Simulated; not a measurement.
# Charge state −1 of Se_F in LiF (Fm-3m), part 2 of 2

Aim: the structure, spin and electronic states of Se_F in LiF (Fm-3m) with charge −1. The model is a cell of 54 host atoms with 1 F taken out and 1 Se put in.

Plane-wave PAW DFT, PBEsol; relaxation and single points of a defect supercell at fixed charge in a uniform background.

So far: The starting structure; Geometry, PBEsol.

### 3. Single point

Level of this step: plane-wave PAW DFT, PBEsol; single point of a charged defect supercell on the structure relaxed with PBEsol; PAW set soft_1.

Defect states can disperse in a cell of this size, so the energy is taken again at a 2×2×2 shifted mesh, on the relaxed structure. This run also reports how far each state near the gap is spread.

The sampling is now a 2×2×2 shifted mesh.

qm1.point/input.yaml reads:

```yaml
crystal:
  checkpoint: "../qm1.relax.run"
  host: checkpoint
total_charge: -1
basis:
  ecutwfc: 420
  xc_grid: 2
hamiltonian:
  xc: pbesol
  pseudopotentials: { kind: paw, paw: { folder: soft_1 }, xc_functional: pbe }
kpoints:
  mp_grid: { grid: [2, 2, 2], shift: [0.5, 0.5, 0.5] }
scf:
  occupations: { method: fermi_dirac, width: 0.01 }
  max_iter: 100
output:
  forces: true
  eigenvalues: true
  charged_corrections:
    epsilon: 2.09
    static_epsilon: 9.46
    defect_position: [0.5, 0.5, 0.5]
  eigenstates: { localisation: true }
  populations: true
  band_densities: [{ bands: [v1, v1] }, { bands: [c1, c1] }]
  write_density: true
  write_potential: true
  volumetric_format: npy
checkpoint:
  read: "../qm1.relax.run"
  write: "../qm1.point.run"
  compress: false
  write_wavefunctions: false
  write_every: 100000
```

Run with:

```sh
dft run input.yaml --threads 4 --pin off --max-ram 7536MiB --backend cpu --events-out ev --progress --plain --runs-dir out
```

Numbers of over 12 decimals in the logs are rounded to 6 here.

The log of the run:

```text
[...]
crystal.checkpoint: the structure is that of <dir>, a `relax` run, at its step 7: its result, under pbesol at a charge of -1 e; 54 atoms read, 0 with a starting moment; crystal.structure_sha256 for this input is
[...]
Crystal: 54 atoms, lattice volume = 434.138 Å³
Basis set: ecut = 420 eV, 8441 PW (Γ), exchange–correlation on 120×120×120 points (8 copies of the dense FFT grid, shifted against one another)
Bands: 194, of which v1, the nominal top of the filled ones, is band 140 counted from 1 (139 counted from 0)
Symmetry: 1 space group operations
[...]
k-points: 4 of 8 (time reversal used)
[...]
Stability of the state it starts from, as read at its close in the unpolarized treatment: not read negative (Ritz values of 1 − χ₀K, real part plus size of imaginary part, from 1.2 to 1.4, by its mixing steps under no symmetry)
[...]
iter 1 solved again at ethr=1.46e-6 eV; its pass at ethr=3.10e-3 eV (dr2=4.10e-3 eV) is discarded
[...]
SCF iter   6: F=-31789.620326 eV  HF=-31789.620326 eV  |F-HF|=7.39e-10  |Δ(HF+E_count)|=   1.87e-7  Δρ=2.39e-6  dr2=1.62e-8  ethr=3.57e-11  ⟨swp⟩=15.2  Hψ=5792  notcnv=0
SCF 1 converged in 6 iterations: F = -31789.620326 eV  dr2 = 1.62e-8
[...]
SCF converged after 6 iterations
Free energy (F): -31789.620326 eV
[...]
Internal energy: -31789.620326 eV  (E = F + TS)
E sigma→0 (E₀):  -31789.620326 eV
Fermi energy:    8.227715 eV
[...]
--- Forces (eV/Å), atoms counted from 1 ---
  atom   1  Li     0.00026320     0.00020556     0.00023083
  atom   2  F      0.00050798     0.00030942     0.00044535
  [... 9 atoms left out ...]
  atom  12  F     -0.00719239     0.00003695     0.00915843
  [... 11 atoms left out ...]
  atom  24  F     -0.00016249    -0.00873108     0.00788185
  [... 3 atoms left out ...]
  atom  28  Se     0.00127942     0.00097246     0.00035108
  atom  29  Li    -0.00406173    -0.00207864    -0.01027541
  atom  30  F     -0.01002352    -0.01001049    -0.00159041
  [... 2 atoms left out ...]
  atom  33  Li    -0.00381979    -0.00987431    -0.00253121
  [... 1 atom left out ...]
  atom  35  Li     0.00969012     0.00152903     0.00185268
  [... 9 atoms left out ...]
  atom  45  Li    -0.00958640    -0.00275444    -0.00153574
  [... 1 atom left out ...]
  atom  47  Li     0.00111900     0.00989492     0.00230827
  [... 3 atoms left out ...]
  atom  51  Li     0.00171423     0.00124799     0.00948138
  [... 3 atoms left out ...]
  max |Σ_I F_I| component: 1.17e-5 eV/Å
--- Charged-cell corrections in eV (Makov–Payne, q = -1.000 e, ε = 2.090 of the electrons, 9.460 with the ions) ---
[...]
E_corr1          = +1.314032  (monopole, q²α_M/2εL)
  F Makov-Payne    = n/a  (the rows are of the electrons' constant alone; dft place-levels tells what screens the charge)
[...]
--- Band table (eV) ---
[...]
[... further k-points left out ...]
--- Löwdin populations: 54 sites ---
  site symbol       q [e]
     0     Li      2.2226
     1      F      7.7219
  [... 9 atoms left out ...]
    11      F      7.7262
  [... 11 atoms left out ...]
    23      F      7.7262
  [... 3 atoms left out ...]
    27     Se     17.2445
    28     Li      2.2590
    29      F      7.7261
  [... 2 atoms left out ...]
    32     Li      2.2590
  [... 1 atom left out ...]
    34     Li      2.2589
  [... 9 atoms left out ...]
    44     Li      2.2590
  [... 1 atom left out ...]
    46     Li      2.2589
  [... 3 atoms left out ...]
    50     Li      2.2590
  [... 3 atoms left out ...]
  spilling = 0.006001 (of n_electrons = 280.000000)
--- Band densities, each state counted as filled ---
  window                                       electrons  max residual (eV)  cut levels
  bands: [v1, v1]                               2.000000            5.5e-10           1
  bands: [c1, c1]                               2.000000             5.4e-5           0
```

It took 27 s on 4 threads of Arm Neoverse V1, shared host; peak memory 1.8 GiB.

Reading the cycles: dr2 is the Hartree energy of the density residual (eV), the measure of convergence; HF is the Harris–Foulkes estimate of the energy, which meets the free energy F at convergence.

Under PBEsol at a 2×2×2 shifted mesh the largest force component on this structure is 0.01 eV/Å.

States next to the filling edge at the first k-point, on the run's own zero (eigenstates.tsv). The participation number counts the atoms that a state is spread over, of 54; bands count from 0.

```
spin  band  energy (eV)  occupation  participation  largest share on  share
both   134        1.363        2.00           10.7               F44   0.12
both   135        1.368        2.00            9.4               F22   0.17
both   136        1.369        2.00            9.3               F10   0.20
both   137        5.589        2.00            3.1              Se28   0.55
both   138        5.676        2.00            3.2              Se28   0.55
both   139        5.676        2.00            3.2              Se28   0.55
both   140       10.772        0.00           49.9               F18   0.03
both   141       11.790        0.00           52.7                F6   0.02
both   142       11.836        0.00           46.9              Li47   0.03
both   143       12.070        0.00           39.7              Li45   0.04
both   144       12.070        0.00           39.7              Li29   0.05
```

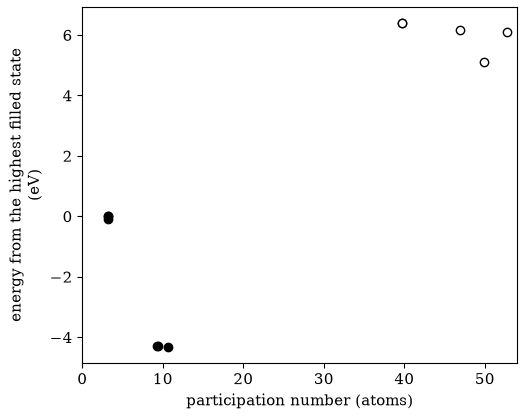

States next to the filling edge at the first k-point: energy against spread. Filled marks are occupied, open marks empty.

Under PBEsol at the first k-point of a 2×2×2 shifted mesh, the highest filled state is spread over 3 of 54 atoms, and the lowest empty one, 5.10 eV above it, is spread over 50 of 54 atoms.

Löwdin populations of the atoms near the centre, and their excess over far atoms of the same element, which can also hold differences between inequivalent host sites (the log counts sites from 0):

```
atom  distance from the centre (Å)  electrons  excess
Se28                          0.01     17.244       -
Li35                          2.20      2.259   0.036
Li47                          2.20      2.259   0.036
Li29                          2.20      2.259   0.036
Li33                          2.21      2.259   0.036
Li51                          2.21      2.259   0.036
Li45                          2.21      2.259   0.036
 F12                          2.96      7.726   0.005
```

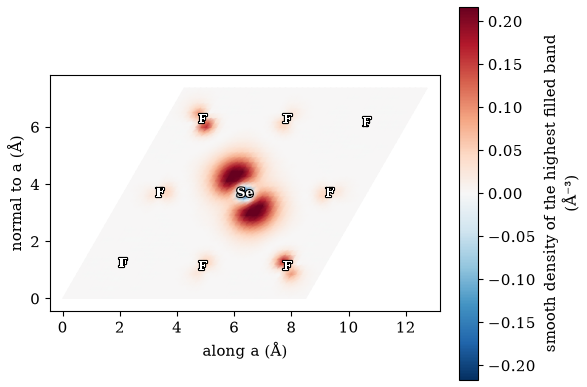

Smooth density of the highest filled band in the ac plane at fractional y = 0.500, through the centre, with atoms of F and Se within 0.45 Å of it.

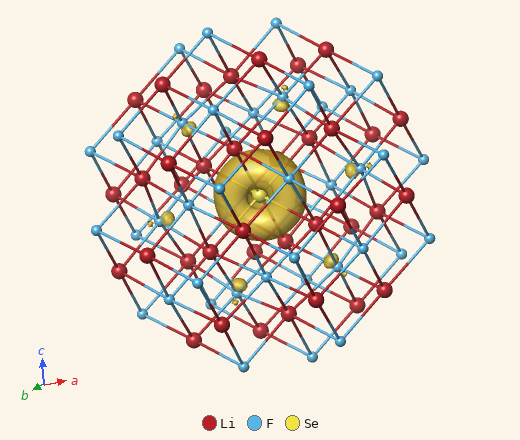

Surfaces of smooth density of the highest filled band = ±0.091 Å⁻³, which hold about 50 % of the integral of its size. The two colours are the two signs. Atoms within 5.5 Å of the centre are drawn.

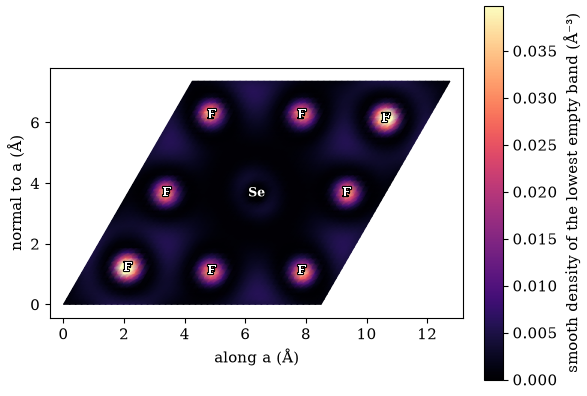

Smooth density of the lowest empty band in the ac plane at fractional y = 0.500, through the centre, with atoms of F and Se within 0.45 Å of it.

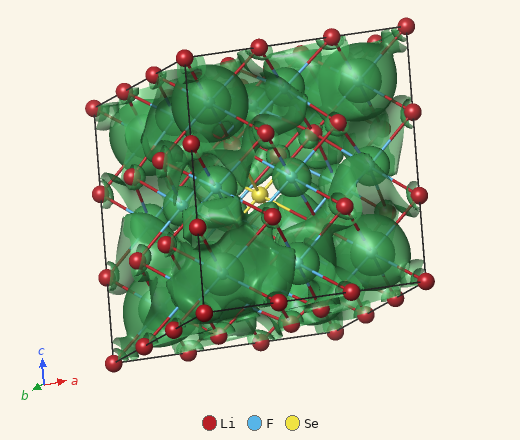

Surface of smooth density of the lowest empty band = 0.0049 Å⁻³, which holds about 70 % of the integral of its size. Bonds to atoms that aren't drawn are left out.

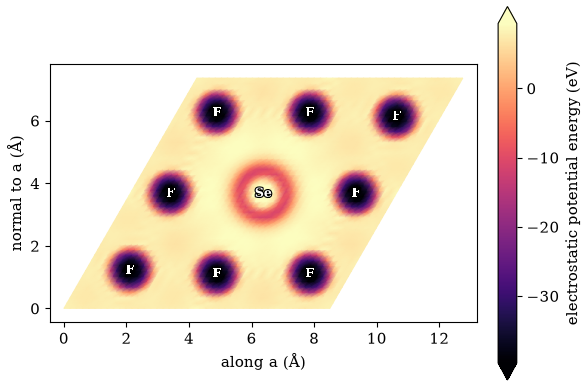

Electrostatic potential energy in the ac plane at fractional y = 0.500, through the centre, with atoms of F and Se within 0.45 Å of it. With pseudopotentials it is smooth inside the atoms' cores, unlike the true potential.

From the caveats of place-levels on the PBEsol run of this state at a 2×2×2 shifted mesh, each cut to its opening words:

- charge −1: its alignment with the host at atomic sites is doubtful: the cell is too small to show whether the defect's potential has decayed: take a larger one

### 4. Summary of results

| Item | Value |
| --- | --- |
| charge | −1 |
| total moment | none, the run has no spin polarisation |
| energy gained in the first finished relaxation of this state as set up | 2.68 eV, from the randomly displaced start |
| largest displacement from the ideal sites | 0.21 Å |
| neighbours of Se28 | Li 2.21, Li 2.21, Li 2.21, Li 2.21, Li 2.21, Li 2.21 Å |
| correction by place-levels, image charge and alignment (PBEsol) | -0.17 eV |
| move of Se28 off its site | 0.00 Å |
| highest filled state at the first k-point | spread over 3 of 54 atoms |
| lowest empty state at the first k-point | 5.10 eV above it, spread over 50 of 54 atoms |

In words: At charge −1 the cell relaxes by 2.68 eV from its start (a figure that depends in part on that start) in its first finished relaxation; after the last one (PBEsol) atoms stand up to 0.21 Å from the ideal sites; at the first k-point the highest filled state is spread over 3 of 54 atoms and the lowest empty one lies 5.10 eV above it. place-levels (PBEsol) holds charge −1 at 0 μB, and puts (0/−1) at 4.13 eV above the valence top, with a gap of 9.06 eV. The energy fell by 2.675 eV from the randomly displaced start; against the sites as typed, Li45 ends farthest off, by 0.21 Å, once the mean shift is taken out. Against a neutral run at the same places, place-levels reads the difference in charge as narrow (0.90 Å where it is widest against the cell, wide from 1.20 Å); the carrier so read can be that of either run. Keep in mind: the images are only 8.5 Å apart; PBEsol makes the gap too small and tends to spread out bound carriers.

[Logs are printed without paths, hosts, clocks, repeated set-up lines and the standing remarks that a program may print on its own settings, such as how far it seeks lower states.]

[Hosts, paths, dates, database ids (printed as entryN), source tags and the programs' standing remarks are cut or masked in the printed files.]

[A defect's name tells the site on which it was built; relaxed atoms can leave that site.]

[For some hosts the program warned that the k-mesh of the response run may be too coarse for force constants and the static dielectric constant; such warnings are not shown here.]
